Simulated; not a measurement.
**P_Zn in ZnS (F-43m), charge 0**

Aim: the structure, spin and electronic states of P_Zn in ZnS (F-43m) with charge 0. The model is a cell of 54 host atoms with 1 Zn taken out and 1 P put in.

Program: an electronic-structure code. Level of theory: plane-wave PAW DFT, r2SCAN; relaxation and single points of a defect supercell. Results are calculated unless marked as measured.

### 1. The structure

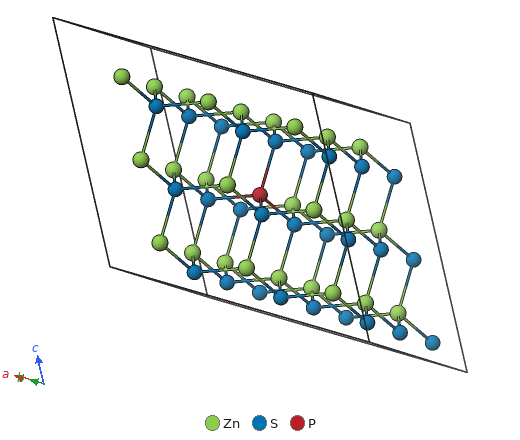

The cell as given, from a free direction (zinc green, sulfur blue, phosphorus red).

The cell holds 54 atoms: 26 Zn, 27 S and 1 P. Cell: a = 11.435 Å, b = 11.435 Å, c = 11.435 Å, α = 60.0°, β = 60.0°, γ = 60.0°. It derives from ZnS (space group F-43m). Nearest the centre at fractional (0.667, 0.333, 0.667): P47 at 0.00 Å, S22 at 2.33 Å, S40 at 2.33 Å, S24 at 2.33 Å, S28 at 2.33 Å, Zn11 at 3.81 Å, Zn51 at 3.81 Å, Zn43 at 3.81 Å.

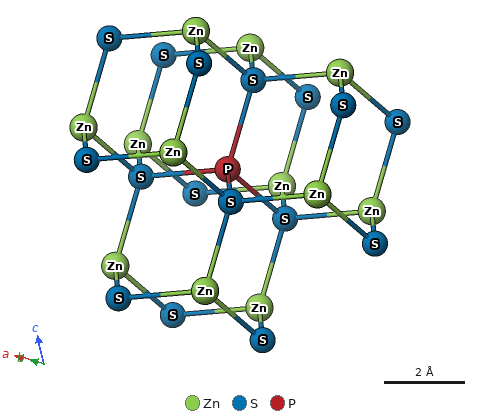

The atoms within 5 Å of the centre.

As a file:

```xyz
54
Lattice="0.0000 8.0855 8.0855 8.0855 0.0000 8.0855 8.0855 8.0855 0.0000" Properties=species:S:1:pos:R:3 pbc="T T T"
Zn    0.0000    0.0000    0.0000
S     4.0427    4.0427    4.0427
Zn    2.6952    2.6952    0.0000
S     6.7379    6.7379    4.0427
Zn    5.3903    5.3903    0.0000
S     9.4331    9.4331    4.0427
Zn    2.6952    0.0000    2.6952
S     6.7379    4.0427    6.7379
Zn    5.3903    2.6952    2.6952
S     9.4331    6.7379    6.7379
Zn    8.0855    5.3903    2.6952
S    12.1282    9.4331    6.7379
Zn    5.3903    0.0000    5.3903
S     9.4331    4.0427    9.4331
Zn    8.0855    2.6952    5.3903
S    12.1282    6.7379    9.4331
Zn   10.7806    5.3903    5.3903
S    14.8234    9.4331    9.4331
Zn    0.0000    2.6952    2.6952
S     4.0427    6.7379    6.7379
Zn    2.6952    5.3903    2.6952
S     6.7379    9.4331    6.7379
Zn    5.3903    8.0855    2.6952
S     9.4331   12.1282    6.7379
Zn    2.6952    2.6952    5.3903
S     6.7379    6.7379    9.4331
Zn    5.3903    5.3903    5.3903
S     9.4331    9.4331    9.4331
Zn    8.0855    8.0855    5.3903
S    12.1282   12.1282    9.4331
Zn    5.3903    2.6952    8.0855
S     9.4331    6.7379   12.1282
Zn    8.0855    5.3903    8.0855
S    12.1282    9.4331   12.1282
Zn   10.7806    8.0855    8.0855
S    14.8234   12.1282   12.1282
Zn    0.0000    5.3903    5.3903
S     4.0427    9.4331    9.4331
Zn    2.6952    8.0855    5.3903
S     6.7379   12.1282    9.4331
Zn    5.3903   10.7806    5.3903
S     9.4331   14.8234    9.4331
Zn    2.6952    5.3903    8.0855
S     6.7379    9.4331   12.1282
Zn    5.3903    8.0855    8.0855
S     9.4331   12.1282   12.1282
P     8.0855   10.7806    8.0855
S    12.1282   14.8234   12.1282
Zn    5.3903    5.3903   10.7806
S     9.4331    9.4331   14.8234
Zn    8.0855    8.0855   10.7806
S    12.1282   12.1282   14.8234
Zn   10.7806   10.7806   10.7806
S    14.8234   14.8234   14.8234
```

Known beforehand: the electronic dielectric constant, 6.09, and the static one, 9.21, computed on the host (DFPT, PBEsol, on the r2SCAN cell), and a cell off the functional's own equilibrium shifts the ionic part.

The cell's shortest repeat is 11.4 Å.

The total moment is held at 1 μB.

### 2. Geometry, r2SCAN

Each atom starts 0.05 Å or so off its site in a random direction: a symmetric start keeps its symmetry, and would miss off-centre moves and Jahn–Teller distortions. Forces are taken at one point at (¼, ¼, ¼). The electron count is odd, so at least one spin is unpaired; this run locks the moment at 1 μB.

q0_M1.relax/input.yaml reads:

```yaml
crystal:
  lattice:
    - [0.0, 2.69516123, 2.69516123]
    - [2.69516123, 0.0, 2.69516123]
    - [2.69516123, 2.69516123, 0.0]
  atoms:
    - { symbol: Zn, position: [0.0, 0.0, 0.0] }
    - { symbol: S, position: [0.75, 0.75, 0.75] }
  supercell: [3, 3, 3]
  defects: [{ substitution: { at: 46, symbol: P } }]
basis:
  ecutwfc: 500
  xc_grid: 2
hamiltonian:
  xc: r2scan
  pseudopotentials: { kind: paw, paw: { folder: soft_1 } }
kpoints:
  mp_grid: { grid: [1, 1, 1], shift: [0.25, 0.25, 0.25] }
magnetization:
  spin_polarized: true
  initial_magnetization: 1
  spin_locking: { lock_magnetization: hard }
scf:
  occupations: { method: fixed }
  max_iter: 80
output:
  forces: true
  charged_corrections: { epsilon: 6.09, static_epsilon: 9.21 }
relax:
  f_tol: 0.02
  max_steps: 80
  random_displacement: { amplitude: 0.05, seed: 3843 }
checkpoint:
  write: "../q0_M1.relax.run"
  compress: false
  write_wavefunctions: true
  write_every: 100000
```

The run is started by

```
$ dft run input.yaml --threads 4 --pin off --max-ram 15073MiB --backend cpu --events-out ev --progress --plain --runs-dir out
```

Numbers of over 12 decimals in the logs are rounded to 6 here.

The program printed:

```text
[... repeated set-up lines and file paths are left out, and long positions are rounded to six places ...]
Warning: This run holds its total moment fixed (magnetization.spin_locking.lock_magnetization: hard) and mixes its density by anderson or broyden (scf.mixing.algorithm, typed or taken by auto). [...]
Engine: dft, aarch64-unknown-linux-gnu
Pseudopotentials: kind: paw
Pseudopotential: Zn, paw, valence charge 12, recommended cutoff 500 eV (meta_gga), soft_1/Zn.paw
Pseudopotential: S, paw, valence charge 6, recommended cutoff 500 eV (meta_gga), soft_1/S.paw
Pseudopotential: P, paw, valence charge 5, recommended cutoff 500 eV (meta_gga), soft_1/P.paw
Functional definition: r2SCAN
  parameter k0 = 0.174
  parameter k1 = 0.065
  parameter a1 = 4.9479
  exchange = r2scan_x(k0 = k0, k1 = k1, a1 = a1)
  correlation = r2scan_c
Crystal: 54 atoms, lattice volume = 1057.178 Å³
Basis set: ecut = 500 eV, 26813 PW (Γ), exchange–correlation on 180×180×180 points (8 copies of the dense FFT grid, shifted against one another)
Bands: 294, of which v1, the nominal top of the filled ones, is band 240 counted from 1 (239 counted from 0)
Symmetry: 1 space group operations
k-points: 1
Non-local potential: Zn, projectors of the file, l = 0: 2, l = 1: 2, l = 2: 3, l = 3: 1
Non-local potential: S, projectors of the file, l = 0: 2, l = 1: 2, l = 2: 1
Non-local potential: P, projectors of the file, l = 0: 2, l = 1: 2, l = 2: 1
PAW form: soft (Blöchl's): semilocal exchange-correlation on the pseudo side does not see the compensation charge
PAW frozen core: Zn, regenerated for the run's functional (the file was generated under x = pbe(κ = 0.804, μ = 0.219515), c = pbe(β = 0.066725))
PAW frozen core: S, regenerated for the run's functional (the file was generated under x = pbe(κ = 0.804, μ = 0.219515), c = pbe(β = 0.066725))
PAW frozen core: P, regenerated for the run's functional (the file was generated under x = pbe(κ = 0.804, μ = 0.219515), c = pbe(β = 0.066725))
PAW one-centre angular grid: Zn, 590 points (default); XC on 160 Gauss nodes
PAW one-centre angular grid: S, 302 points (default); XC on 160 Gauss nodes
PAW one-centre angular grid: P, 302 points (default); XC on 160 Gauss nodes
Initial density: superposition of atomic densities (chi_scale 0.1, normalization cell, long waves kept (reshape's long-wave potential 0.16 eV rms))
Starting moments: Σ|m| = 1 μB on 54 of 54 sites
Initial wavefunctions: pseudopotential atomic-orbital guess
Functional: x = r2scan, c = r2scan; τ floored in thin density (d = 2e-4 eV/Å³)
SCF iter   1: F=—  HF=-111730.941045 eV  |F-HF|=—  |Δ(HF+E_count)|=         —  Δρ=2.83e-2 (↑2.62e-2 ↓2.83e-2)  dr2=2.37e1  dr2_τ=1.08e-1  dr2_m=1.60e-2  M=1.000 μB ∫|m|=1.001 μB  β_m=1.20  ethr=3.10e-3  ⟨swp⟩=6.0  Hψ=2148  notcnv=0  defer=100
preconditioner: auto → Resta (q_TF=auto, 2.391 Å⁻¹)  ε∞=5.4  [insulator: Δε(μ)=0.356 eV  Ē_g=11.895 eV  n_scr=258 (ndim 8)  ℏωp=25.0 eV  f_vac=0.000  ε∞_Penn≈5.4]
spin=Collinear: Resta preconditioning applied to the charge; magnetization (m = ρ↑ − ρ↓) channel mixes plain (no charge-response kernel on spin).
SCF iter   2: F=—  HF=-111728.415703 eV  |F-HF|=—  |Δ(HF+E_count)|=    2.53e0  Δρ=1.59e-2 (↑1.59e-2 ↓1.54e-2)  dr2=7.14e0  dr2_τ=1.72e-2  dr2_m=5.08e-2  M=1.000 μB ∫|m|=1.077 μB  β_m=1.20  ethr=3.10e-3  ⟨swp⟩=2.5  Hψ=993  notcnv=0  defer=103  κ⁻¹=1.0e0(r=1)
SCF iter   3: F=—  HF=-111728.386679 eV  |F-HF|=—  |Δ(HF+E_count)|=   2.90e-2  Δρ=7.68e-3 (↑7.48e-3 ↓7.68e-3)  dr2=1.96e0  dr2_τ=4.37e-3  dr2_m=1.27e-2  M=1.000 μB ∫|m|=1.317 μB  β_m=1.20  ethr=1.49e-3  ⟨swp⟩=3.0  Hψ=976  notcnv=0  defer=105  κ⁻¹=6.4e-2(r=2)
SCF iter   4: F=—  HF=-111728.364070 eV  |F-HF|=—  |Δ(HF+E_count)|=   2.26e-2  Δρ=2.98e-3 (↑2.94e-3 ↓2.98e-3)  dr2=3.08e-1  dr2_τ=1.32e-3  dr2_m=9.28e-3  M=1.000 μB ∫|m|=1.220 μB  β_m=1.20  ethr=4.10e-4  ⟨swp⟩=2.5  Hψ=1073  notcnv=0  defer=105  κ⁻¹=2.1e-2(r=3)
SCF iter   5: F=—  HF=-111728.463997 eV  |F-HF|=—  |Δ(HF+E_count)|=   9.99e-2  Δρ=1.70e-3 (↑1.67e-3 ↓1.70e-3)  dr2=8.17e-2  dr2_τ=3.42e-4  dr2_m=1.97e-3  M=1.000 μB ∫|m|=1.189 μB  β_m=1.20  ethr=6.42e-5  ⟨swp⟩=3.0  Hψ=974  notcnv=0  defer=105  κ⁻¹=4.4e-3(r=4)
SCF iter   6: F=—  HF=-111728.480409 eV  |F-HF|=—  |Δ(HF+E_count)|=   1.64e-2  Δρ=1.22e-3 (↑1.22e-3 ↓1.05e-3)  dr2=3.93e-2  dr2_τ=1.21e-4  dr2_m=7.06e-4  M=1.000 μB ∫|m|=1.179 μB  β_m=1.20  ethr=1.71e-5  ⟨swp⟩=3.5  Hψ=979  notcnv=0  defer=105  κ⁻¹=1.1e-3(r=5)
SCF iter   7: F=—  HF=-111728.482508 eV  |F-HF|=—  |Δ(HF+E_count)|=   2.10e-3  Δρ=8.40e-4 (↑8.40e-4 ↓6.27e-4)  dr2=2.41e-2  dr2_τ=4.25e-5  dr2_m=2.62e-4  M=1.000 μB ∫|m|=1.187 μB  β_m=1.20  ethr=8.21e-6  ⟨swp⟩=3.5  Hψ=1401  notcnv=0  defer=105  κ⁻¹=1.5e-4(r=6)
SCF iter   8: F=—  HF=-111728.480160 eV  |F-HF|=—  |Δ(HF+E_count)|=   2.35e-3  Δρ=5.18e-4 (↑5.18e-4 ↓4.42e-4)  dr2=1.24e-2  dr2_τ=1.63e-5  dr2_m=5.09e-5  M=1.000 μB ∫|m|=1.194 μB  β_m=1.20  ethr=5.04e-6  ⟨swp⟩=3.5  Hψ=1401  notcnv=0  defer=105  κ⁻¹=8.5e-5(r=7)
SCF iter   9: F=—  HF=-111728.477842 eV  |F-HF|=—  |Δ(HF+E_count)|=   2.32e-3  Δρ=2.42e-4 (↑1.84e-4 ↓2.42e-4)  dr2=1.56e-3  dr2_τ=1.14e-5  dr2_m=2.08e-4  M=1.000 μB ∫|m|=1.198 μB  β_m=1.20  ethr=2.59e-6  ⟨swp⟩=3.5  Hψ=1189  notcnv=0  defer=105  κ⁻¹=4.6e-5(r=8)
SCF iter  10: F=—  HF=-111728.481113 eV  |F-HF|=—  |Δ(HF+E_count)|=   3.27e-3  Δρ=3.20e-4 (↑3.20e-4 ↓9.94e-5)  dr2=1.39e-3  dr2_τ=1.11e-5  dr2_m=2.77e-4  M=1.000 μB ∫|m|=1.193 μB  β_m=1.20  ethr=3.26e-7  ⟨swp⟩=3.5  Hψ=1581  notcnv=0  defer=105  κ⁻¹=4.2e-5(r=8)
SCF iter  11: F=—  HF=-111728.481952 eV  |F-HF|=—  |Δ(HF+E_count)|=   8.38e-4  Δρ=2.62e-4 (↑2.62e-4 ↓9.02e-5)  dr2=1.03e-3  dr2_τ=6.81e-6  dr2_m=1.71e-4  M=1.000 μB ∫|m|=1.192 μB  β_m=1.20  ethr=2.90e-7  ⟨swp⟩=3.0  Hψ=1424  notcnv=0  defer=105  κ⁻¹=1.9e-5(r=8)
SCF iter  12: F=—  HF=-111728.483008 eV  |F-HF|=—  |Δ(HF+E_count)|=   1.06e-3  Δρ=1.11e-4 (↑1.11e-4 ↓7.00e-5)  dr2=2.59e-4  dr2_τ=1.28e-6  dr2_m=2.01e-5  M=1.000 μB ∫|m|=1.190 μB  β_m=1.20  ethr=2.15e-7  ⟨swp⟩=4.0  Hψ=1879  notcnv=0  defer=105  κ⁻¹=3.6e-5(r=8)
SCF iter  13: F=—  HF=-111728.483260 eV  |F-HF|=—  |Δ(HF+E_count)|=   2.52e-4  Δρ=5.68e-5 (↑5.66e-5 ↓5.68e-5)  dr2=1.00e-4  dr2_τ=3.03e-7  dr2_m=1.82e-6  M=1.000 μB ∫|m|=1.187 μB  β_m=1.20  ethr=5.42e-8  ⟨swp⟩=4.0  Hψ=1875  notcnv=0  defer=105  κ⁻¹=1.9e-4(r=8)
SCF iter  14: F=—  HF=-111728.483326 eV  |F-HF|=—  |Δ(HF+E_count)|=   6.67e-5  Δρ=3.78e-5 (↑3.78e-5 ↓3.43e-5)  dr2=4.76e-5  dr2_τ=8.00e-8  dr2_m=5.93e-7  M=1.000 μB ∫|m|=1.185 μB  β_m=1.20  ethr=2.09e-8  ⟨swp⟩=3.0  Hψ=1391  notcnv=0  defer=105  κ⁻¹=4.1e-4(r=8)
[...]
SCF iter   2: F=—  HF=-111730.017566 eV  |F-HF|=—  |Δ(HF+E_count)|=   2.43e-3  Δρ=1.29e-4 (↑1.29e-4 ↓1.24e-4)  dr2=6.43e-4  dr2_τ=2.02e-6  dr2_m=4.56e-6  M=1.000 μB ∫|m|=1.140 μB  β_m=1.20  ethr=3.15e-7  ⟨swp⟩=3.0  Hψ=1552  notcnv=0  defer=105  κ⁻¹=1.0e0(r=1)
SCF iter   3: F=—  HF=-111730.017563 eV  |F-HF|=—  |Δ(HF+E_count)|=   3.31e-6  Δρ=8.22e-5 (↑8.17e-5 ↓8.22e-5)  dr2=2.49e-4  dr2_τ=7.48e-7  dr2_m=4.07e-7  M=1.000 μB ∫|m|=1.140 μB  β_m=1.20  ethr=1.34e-7  ⟨swp⟩=2.0  Hψ=967  notcnv=0  defer=102  κ⁻¹=9.6e-2(r=2)
SCF iter   4: F=—  HF=-111730.017569 eV  |F-HF|=—  |Δ(HF+E_count)|=   6.42e-6  Δρ=3.20e-5 (↑3.09e-5 ↓3.20e-5)  dr2=3.88e-5  dr2_τ=1.62e-7  dr2_m=4.52e-7  M=1.000 μB ∫|m|=1.140 μB  β_m=1.20  ethr=5.20e-8  ⟨swp⟩=2.5  Hψ=967  notcnv=0  defer=101  κ⁻¹=8.1e-3(r=3)
SCF iter   5: F=—  HF=-111730.018211 eV  |F-HF|=—  |Δ(HF+E_count)|=   6.41e-4  Δρ=1.44e-5 (↑1.44e-5 ↓1.37e-5)  dr2=1.02e-5  dr2_τ=4.73e-8  dr2_m=1.42e-7  M=1.000 μB ∫|m|=1.140 μB  β_m=1.20  ethr=8.10e-9  ⟨swp⟩=2.5  Hψ=967  notcnv=0  defer=101  κ⁻¹=3.7e-3(r=4)
SCF iter   6: F=—  HF=-111730.018212 eV  |F-HF|=—  |Δ(HF+E_count)|=   9.77e-7  Δρ=6.63e-6 (↑6.63e-6 ↓6.48e-6)  dr2=2.10e-6  dr2_τ=1.12e-8  dr2_m=4.72e-8  M=1.000 μB ∫|m|=1.140 μB  β_m=1.20  ethr=2.12e-9  ⟨swp⟩=2.0  Hψ=966  notcnv=0  defer=101  κ⁻¹=9.9e-4(r=5)
SCF iter   7: F=—  HF=-111730.018212 eV  |F-HF|=—  |Δ(HF+E_count)|=   4.58e-7  Δρ=4.08e-6 (↑4.08e-6 ↓3.98e-6)  dr2=6.16e-7  dr2_τ=3.88e-9  dr2_m=3.97e-9  M=1.000 μB ∫|m|=1.140 μB  β_m=1.20  ethr=4.38e-10  ⟨swp⟩=3.0  Hψ=1180  notcnv=0  defer=101  κ⁻¹=1.3e-4(r=6)
SCF iter   8: F=—  HF=-111730.018212 eV  |F-HF|=—  |Δ(HF+E_count)|=   1.34e-7  Δρ=2.02e-6 (↑1.99e-6 ↓2.02e-6)  dr2=1.43e-7  dr2_τ=8.33e-10  dr2_m=2.43e-9  M=1.000 μB ∫|m|=1.140 μB  β_m=1.20  ethr=1.29e-10  ⟨swp⟩=2.5  Hψ=967  notcnv=0  defer=101  κ⁻¹=5.1e-5(r=7)
SCF iter   9: F=—  HF=-111730.018212 eV  |F-HF|=—  |Δ(HF+E_count)|=   6.04e-8  Δρ=8.03e-7 (↑7.50e-7 ↓8.03e-7)  dr2=2.72e-8  dr2_τ=1.59e-10  dr2_m=6.13e-10  M=1.000 μB ∫|m|=1.140 μB  β_m=1.20  ethr=2.09e-11  ⟨swp⟩=4.5  Hψ=2035  notcnv=0  κ⁻¹=1.0e-5(r=8)
SCF iter  10: F=-111730.018212 eV  HF=-111730.018212 eV  |F-HF|=3.20e-10  |Δ(HF+E_count)|=   1.06e-8  Δρ=4.88e-7 (↑4.88e-7 ↓4.82e-7)  dr2=1.20e-8  dr2_τ=5.38e-11  dr2_m=4.09e-11  M=1.000 μB ∫|m|=1.140 μB  ethr=5.68e-12  ⟨swp⟩=4.0  Hψ=1768  notcnv=0
SCF 10 converged in 10 iterations: F = -111730.018212 eV  dr2 = 1.20e-8
relax step  10: F+E_penalty+E_count = -111730.01821244 eV  Δ(F+E_penalty+E_count) = -3.292e-4 eV  max|allowed force component| = 1.302e-2 eV/Å  Δτ_max = 0.0165 Å  (10 SCF iters, accepted)
NSCF: frozen V_eff on 1 k-points
the band table was solved once a step of the walk had ended and its energy, with any forces and stress, was formed, with the checks that follow a solve (2625 applications of the Hamiltonian). They found nothing against the state; [...]
iter 1 solved again at ethr=2.52e-12 eV; its pass at ethr=3.10e-3 eV (dr2=1.21e-8 eV) is discarded
SCF iter   1: F=—  HF=-111730.018212 eV  |F-HF|=—  |Δ(HF+E_count)|=         —  Δρ=4.88e-7 (↑4.88e-7 ↓4.82e-7)  dr2=1.20e-8  dr2_τ=5.38e-11  dr2_m=4.10e-11  M=1.000 μB ∫|m|=1.140 μB  β_m=1.20  ethr=2.52e-12  ⟨swp⟩=2.0  Hψ=2083  notcnv=0
SCF iter   2: F=-111730.018212 eV  HF=-111730.018212 eV  |F-HF|=5.24e-10  |Δ(HF+E_count)|=  7.28e-10  Δρ=3.76e-7 (↑3.72e-7 ↓3.76e-7)  dr2=7.65e-9  dr2_τ=2.88e-11  dr2_m=2.24e-12  M=1.000 μB ∫|m|=1.140 μB  ethr=2.51e-12  ⟨swp⟩=2.0  Hψ=1075  notcnv=0
SCF 11 converged in 2 iterations: F = -111730.018212 eV  dr2 = 7.65e-9
NSCF: frozen V_eff on 1 k-points
the band table was solved once a step of the walk had ended and its energy, with any forces and stress, was formed, with the checks that follow a solve (1819 applications of the Hamiltonian). They found nothing against the state; [...]
SCF converged after 2 iterations
Stability not checked: this state was not tested for a lower state beside it, because the mixer in use, unlike msr1, does not test its closes by its own steps (another_mixer; see scf.mixing.algorithm and scf.lower_state_search)
Magnetization: 1.0000 μB (240.0000 up, 239.0000 down)
Absolute magnetization: 1.1451 μB (∫|ρ↑−ρ↓|, with the PAW one-centre terms)
Spin contamination: 0.0067 ħ² per cell (⟨S²⟩ above its minimum at these occupations)
Per-site moments (μB) at R_I (Å): [(0.000323262, 0.961997), (-0.000693542, 0.959289), (-2.630930286961136e-7, 0.961249), [... 51 left out ...]
Free energy (F): -111730.018212 eV
Harris-Foulkes:  -111730.018212 eV  (|F-HF|=5.24e-10)
Internal energy: -111730.018212 eV  (E = F + TS)
E sigma→0 (E₀):  -111730.018212 eV
Fermi energy:    6.492762 (↑ 6.492762, ↓ 5.823340) eV
--- Per-component energies (eV) ---
  E_band       = -37.158982
  E_kinetic    = 6729.711523
  E_local      = -59745.094082  (includes V_loc(G=0)·N_el)
  E_nonlocal   = 22449.730930
  E_hartree    = 22889.753168
  E_xc         = -4155.060098
  E_vxc        = -3807.556153  (∫ρ·V_xc dr)
  E_paw        = -67052.471146  (= ΣΔE_a)
  E_vpaw       = -11628.067153  (= ΣTr[D̂ρ^β])
  E_aug_tail   = 0.001822  (compensation charges beyond the density's cutoff)
  E_vtau       = 184.607747  (kinetic-family band-sum trace: ∫τ·v_τ [+ j·A + Jᵃ·Aᵃ] dr)
  E_ewald      = -32838.787748
  E_core_change = -7.802582  (= ΣΔE_core)
  E_smearing   = -0.000000  (= −TS)
  E_closure    = 0.000000  (closes the sum)
  Σ components = -111730.018212   (vs F -111730.018212, Δ=0.00e0)
--- Forces (eV/Å), atoms counted from 1 ---
  atom   1  Zn    -0.00037036    -0.00057275    -0.00067513
  atom   2  S     -0.00106365     0.00179254    -0.00201131
  [... 8 atoms left out ...]
  atom  11  Zn     0.00021388    -0.00326212    -0.00124277
  [... 10 atoms left out ...]
  atom  22  S      0.00376945     0.00405360     0.00243801
  [... 1 atom left out ...]
  atom  24  S      0.00845345     0.00320929    -0.00887971
  atom  25  Zn    -0.00087510     0.00191489     0.00194579
  [... 2 atoms left out ...]
  atom  28  S     -0.00220579     0.00852622    -0.00191884
  [... 6 atoms left out ...]
  atom  35  Zn     0.00250630    -0.00285827    -0.00251730
  [... 4 atoms left out ...]
  atom  40  S     -0.01299431     0.00569404     0.01003420
  [... 2 atoms left out ...]
  atom  43  Zn    -0.00332476    -0.00184921     0.00050539
  [... 3 atoms left out ...]
  atom  47  P      0.00435334    -0.01298710    -0.00006823
  [... 5 atoms left out ...]
  atom  53  Zn    -0.00020200    -0.00021675    -0.00105127
  [... 1 atom left out ...]
  max |Σ_I F_I| component: 1.31e-3 eV/Å
--- Band table (eV) ---
  k-point 0 ↑: bands = ["-8.3857", "-7.8830", "-7.6115", "-7.6093", [... 286 left out ...] "12.6960", "12.7596", "12.8962", "12.8985"]
  k-point 0 ↓: bands = ["-8.2872", "-7.8481", "-7.5958", "-7.5806", [... 286 left out ...] "12.7022", "12.7702", "12.9046", "12.9066"]
--- Relaxed structure (10 steps of the walk, 10 accepted, 0 SCFs on fresh bases) ---
  F+E_penalty+E_count = -111730.01821244 eV   max|allowed force component| = 1.302e-2 eV/Å
  atoms:
    - { symbol: Zn, position: [-0.001153, -0.002196, -0.000272] }
    - { symbol: S, position: [0.249598, 0.248167, 0.250575] }
    [... 8 atoms left out ...]
    - { symbol: Zn, position: [0.005078, 0.332338, 0.666729] }
    [... 10 atoms left out ...]
    - { symbol: S, position: [0.587930, 0.254934, 0.588832] }
    [... 1 atom left out ...]
    - { symbol: S, position: [0.577147, 0.242536, 0.933362] }
    - { symbol: Zn, position: [0.326377, 0.331829, 0.001571] }
    [... 2 atoms left out ...]
    - { symbol: S, position: [0.575516, 0.601318, 0.576234] }
    [... 6 atoms left out ...]
    - { symbol: Zn, position: [0.325844, 0.668070, 0.665803] }
    [... 4 atoms left out ...]
    - { symbol: S, position: [0.932204, 0.242698, 0.578101] }
    [... 2 atoms left out ...]
    - { symbol: Zn, position: [0.665770, 0.332324, 0.006028] }
    [... 3 atoms left out ...]
    - { symbol: P, position: [0.696074, 0.362995, 0.696913] }
    [... 5 atoms left out ...]
    - { symbol: Zn, position: [0.665358, 0.672142, 0.666183] }
    [... 1 atom left out ...]
```

Wall time 13 min (4 threads of Arm Neoverse V1, shared host); peak memory 4.9 GiB; 52 min of CPU time.

[end of part 1 of 2]

[Logs are printed without paths, hosts, clocks, repeated set-up lines and the standing remarks that a program may print on its own settings, such as how far it seeks lower states.]

[Hosts, paths, dates, database ids (printed as entryN), source tags and the programs' standing remarks are cut or masked in the printed files.]

[A defect's name tells the site on which it was built; relaxed atoms can leave that site.]

[For some hosts the program warned that the k-mesh of the response run may be too coarse for force constants and the static dielectric constant; such warnings are not shown here.]
